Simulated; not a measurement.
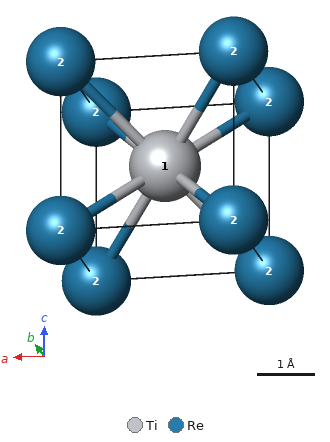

Fig. 1: The input geometry (ball-and-stick view of the cell of the calculation, seen at an oblique angle; atoms are numbered from 1 in the order of the input). An atom can appear more than once, as a periodic image. Near neighbours in the periodic cell (some may lie outside the picture): Ti has 8 Re at 2.70 Å; Re has 8 Ti at 2.70 Å.

# Single-point calculation, with input and output: TiRe

- system: TiRe (2 atoms in the cell)
- method: DFT, LDA, plane waves, PAW, no spin polarisation

The structure derives from an entry of the Crystallography Open Database. Figures and captions count atoms from 1; the log counts them from 0 in places.

What the program printed:
```
Warning: output.forces, output.stress, relax.cell or npt_langevin: where a Kohn–Sham band that disperses or a degenerate level is filled in part under the method tetrahedron, the forces or the stress that this run publishes need not agree with its energy (scf.occupations.method in the input reference, under Limitations); prefer a smearing scheme for the forces or the stress
Engine: dft, aarch64-unknown-linux-gnu
Pseudopotentials: kind: paw
Pseudopotential: Ti, paw, valence charge 12, recommended cutoff 420 eV (normal), Ti.paw
Pseudopotential: Re, paw, valence charge 15, recommended cutoff 420 eV (normal), Re.paw
Functional definition: SPW92
  exchange = slater_x
  correlation = pw_c
Crystal: 2 atoms, lattice volume = 30.313 Å³
Basis set: ecut = 500 eV, 751 PW (Γ)
Bands: 18, of which v1, the nominal top of the filled ones, is band 14 counted from 1 (13 counted from 0)
Symmetry: 48 space group operations
Space group: Pm-3m (ITA 221), of the structure as read, at distance tolerance 3.1e-5 Å
k-points: 84 of 1728
Non-local potential: Ti, projectors of the file, l = 0: 3, l = 1: 2, l = 2: 3, l = 3: 1
Non-local potential: Re, projectors of the file, l = 0: 3, l = 1: 2, l = 2: 2, l = 3: 1
PAW form: soft (Blöchl's): semilocal exchange-correlation on the pseudo side does not see the compensation charge
PAW frozen core: Ti, regenerated for the run's functional, and the local potential with it (the file was generated under x = pbe(κ = 0.804, μ = 0.2195149727645171), c = pbe(β = 0.06672455060314922))
PAW frozen core: Re, regenerated for the run's functional, and the local potential with it (the file was generated under x = pbe(κ = 0.804, μ = 0.2195149727645171), c = pbe(β = 0.06672455060314922))
PAW one-centre angular grid: Ti, 590 points (default); XC on 64 Gauss nodes
PAW one-centre angular grid: Re, 590 points (default); XC on 64 Gauss nodes
Initial density: superposition of atomic densities (neutral atoms: chi_scale 0, normalization atom), corrected by the library's trained network
Initial wavefunctions: pseudopotential atomic-orbital guess
Functional: x = slater, c = lda
SCF iter   1: F=—  HF=-13058.738429 eV  |F-HF|=—  |Δ(HF+E_count)|=         —  Δρ=1.01e-2  dr2=3.48e-2  ethr=1.77e-3  ⟨swp⟩=5.2  Hψ=6361  notcnv=0
preconditioner: auto → none  [metal: no gap  n_scr=6 (ndim 8)  ℏωp=22.4 eV  f_vac=0.000  sad-step TF]
SCF iter   2: F=—  HF=-13058.738443 eV  |F-HF|=—  |Δ(HF+E_count)|=   1.41e-5  Δρ=9.20e-3  dr2=4.29e-2  ethr=1.29e-4  ⟨swp⟩=2.3  Hψ=2743  notcnv=0  defer=7
SCF iter   3: F=—  HF=-13058.736357 eV  |F-HF|=—  |Δ(HF+E_count)|=   2.09e-3  Δρ=6.75e-3  dr2=2.15e-2  ethr=1.29e-4  ⟨swp⟩=2.1  Hψ=2322  notcnv=0  defer=7
SCF iter   4: F=—  HF=-13058.734130 eV  |F-HF|=—  |Δ(HF+E_count)|=   2.23e-3  Δρ=2.71e-3  dr2=3.58e-3  ethr=7.97e-5  ⟨swp⟩=2.0  Hψ=1932  notcnv=0  defer=7
SCF iter   5: F=—  HF=-13058.733659 eV  |F-HF|=—  |Δ(HF+E_count)|=   4.71e-4  Δρ=4.09e-4  dr2=7.60e-5  ethr=1.33e-5  ⟨swp⟩=2.0  Hψ=2004  notcnv=0  defer=7
SCF iter   6: F=—  HF=-13058.733644 eV  |F-HF|=—  |Δ(HF+E_count)|=   1.54e-5  Δρ=2.36e-5  dr2=2.27e-7  ethr=2.81e-7  ⟨swp⟩=2.0  Hψ=2115  notcnv=0  defer=7
SCF iter   7: F=-13058.733643 eV  HF=-13058.733643 eV  |F-HF|=5.46e-11  |Δ(HF+E_count)|=   3.39e-7  Δρ=1.74e-6  dr2=2.45e-10  ethr=3.70e-10  ⟨swp⟩=4.1  Hψ=4499  notcnv=0
SCF 1 converged in 7 iterations: F = -13058.733643 eV  dr2 = 2.45e-10
  greatest PAW one-centre occupation: 0.999 electrons in one spin orbital (limit 2), on the Re atom at site 1 (counted from 0), in its partial waves of l = 0
```

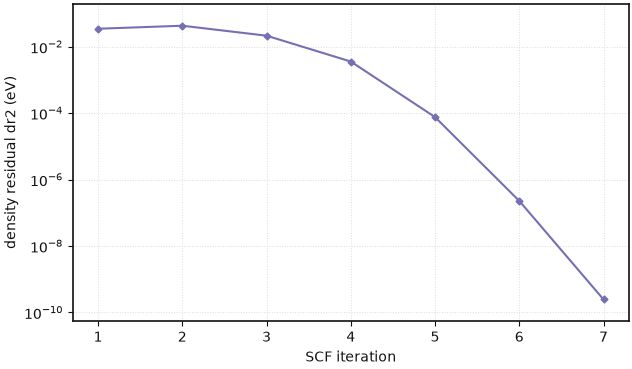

Fig. 2: Convergence of the self-consistent field: density residual dr2 against the SCF iteration. The residual falls almost steadily, with no more than small rises.

```
SCF converged after 7 iterations
Stability not checked: this state was not tested for a lower state beside it, because cold or Methfessel-Paxton smearing, or corrected tetrahedra, fill the levels in a way that the test cannot read (fill_not_monotonic; see scf.lower_state_search)
Free energy (F): -13058.733643 eV
Harris-Foulkes:  -13058.733643 eV  (|F-HF|=5.46e-11)
Internal energy: -13058.733492 eV  (E = F + TS)
E sigma→0 (E₀):  -13058.733643 eV
Entropy (-TS):   -0.000151 eV (-0.076 meV/atom)
Fermi energy:    18.494845 eV
--- Per-component energies (eV) ---
  E_band       = -231.567441
  E_kinetic    = 814.405026
  E_local      = -1549.331576  (includes V_loc(G=0)·N_el)
  E_nonlocal   = 66.574424
  E_hartree    = 591.868048
  E_xc         = -497.767220
  E_vxc        = -426.750534  (∫ρ·V_xc dr)
  E_paw        = -9400.935845  (= ΣΔE_a)
  E_vpaw       = -320.200953  (= ΣTr[D̂ρ^β])
  E_aug_tail   = 0.000056  (compensation charges beyond the density's cutoff)
  E_ewald      = -3084.191432
  E_core_change = 0.645026  (= ΣΔE_core)
  E_smearing   = -0.000151  (= −TS)
  E_closure    = 0.000000  (closes the sum)
  Σ components = -13058.733643   (vs F -13058.733643, Δ=0.00e0)
--- Forces (eV/Å), atoms counted from 1 ---
  atom   1  Ti     0.00000000     0.00000000    -0.00000000
  atom   2  Re    -0.00000000     0.00000000     0.00000000
  max |Σ_I F_I| component: 5.78e-30 eV/Å
--- Stress (GPa, compression-positive) ---
      -13.074252       0.000000       0.000000
        0.000000     -13.074252       0.000000
        0.000000       0.000000     -13.074252
  P = ⅓ Tr σ = -13.0743 GPa (-130.743 kbar)
--- Band table (eV; the first three rows and the last of 84) ---
  k-point 0: bands = ["-60.6110", "-36.9477", "-22.4084", "-22.4084", "-22.4084", "-13.4259", "-13.4259", "-13.4259", "10.9541", "14.3780", "14.3780", "18.5001", "18.5001", "18.5001", "21.3970", "21.3970", "23.2895", "23.2895"]
  k-point 1: bands = ["-60.6106", "-36.9467", "-22.4199", "-22.4067", "-22.4067", "-13.4424", "-13.4265", "-13.4265", "11.1049", "14.4527", "14.4929", "18.4747", "18.4747", "18.5609", "21.2340", "21.4546", "22.9161", "22.9161"]
  k-point 2: bands = ["-60.6092", "-36.9439", "-22.4512", "-22.4021", "-22.4021", "-13.4873", "-13.4282", "-13.4282", "11.5395", "14.6729", "14.8135", "18.4116", "18.4116", "18.7403", "20.7793", "21.6142", "22.1252", "22.1252"]
  k-point 83: bands = ["-60.5896", "-36.8896", "-22.5515", "-22.5515", "-22.5515", "-13.6218", "-13.6218", "-13.6218", "16.0487", "16.0487", "16.0487", "17.8916", "17.8916", "17.8916", "21.5712", "21.5712", "22.2530", "22.2530"]
```

The run was set up as follows.

Input:
```yaml
crystal:
  lattice:
    - [3.1180014047, 0.0, 0.0]
    - [0.0, 3.1180014047, 0.0]
    - [0.0, 0.0, 3.1180014047]
  atoms:
    - { symbol: Ti, position: [0.5, 0.5, 0.5] }
    - { symbol: Re, position: [0.0, 0.0, 0.0] }
basis:
  ecutwfc: 500
  ecutrho_ratio: 4
kpoints:
  mp_grid: { grid: [12, 12, 12] }
hamiltonian:
  xc: lda
scf:
  occupations: { method: tetrahedron }
  mixing: { algorithm: msr1, beta: 0.7 }
output:
  forces: true
  stress: true
```

Run as:
```bash
dft run input.yaml --threads 4 --pin off --max-ram 9216MiB --backend cpu --events-out ev --progress --plain --runs-dir out
```

Summary:

- outcome: converged
- space group (tolerance 0.01 Å): Pm-3m (221)
- electrons treated: 27
- free energy: −13058.7336 eV
- Fermi energy: 18.495 eV
- pressure: −13.07 GPa
- largest force (length of the vector): under 0.001 eV/Å
- hardware: 4 threads of Arm Neoverse V1, 24 GiB of memory available, shared host
- wall time: 1.1 s (CPU time 3.3 s)
- peak memory: 0.36 GiB

Notes:

Settings chosen away from the usual ones: hamiltonian.xc = "lda", scf.mixing.algorithm = "msr1", scf.mixing.beta = 0.7, scf.occupations.width = null, scf.occupations.method = "tetrahedron". The program warns: forces and stress from tetrahedron occupations may miss the slope of the energy. Spin–orbit coupling is left out, which matters for Re. The cell is under a tension of 13.1 GPa at this level, so it is not at its equilibrium volume.
